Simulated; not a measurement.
# CaHBr: electron bands

A single layer of CaHBr with a square cell, 5.2 Å from its lowest to its highest nuclei; a = 3.730 Å in the plane. The bands below were computed with PBEsol (a plane-wave cutoff of 420 eV and 6 × 6 × 1 k-points). Dots are the computed points. Zero is the top of the valence band.

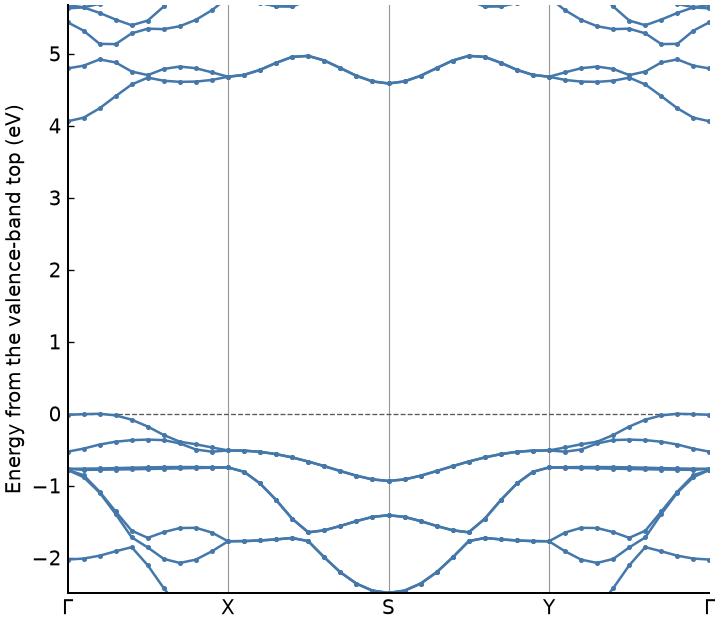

## Exercises

1. Where on the path is the highest filled state?
2. Where is the bottom of the conduction band?
3. Is the gap on this path direct, and how large is it?

## Answers

1. Between Γ and X (about 20 % of the way from Γ).
2. At Γ.
3. Indirect, 4.06 eV; the smallest vertical gap is 4.08 eV.

PBEsol as a rule gives too small a gap, so the measured one is probably larger. Spin–orbit coupling isn't included.

The run (SCF and bands, PBEsol, CaHBr, 6 atoms, k-mesh 6×6×1, cutoff 420 eV) took 7.5 s on 1 × NVIDIA H100 80GB HBM3 (shared by up to 6 runs) with 2 threads of AMD EPYC 7R13 (Zen 3), shared host.
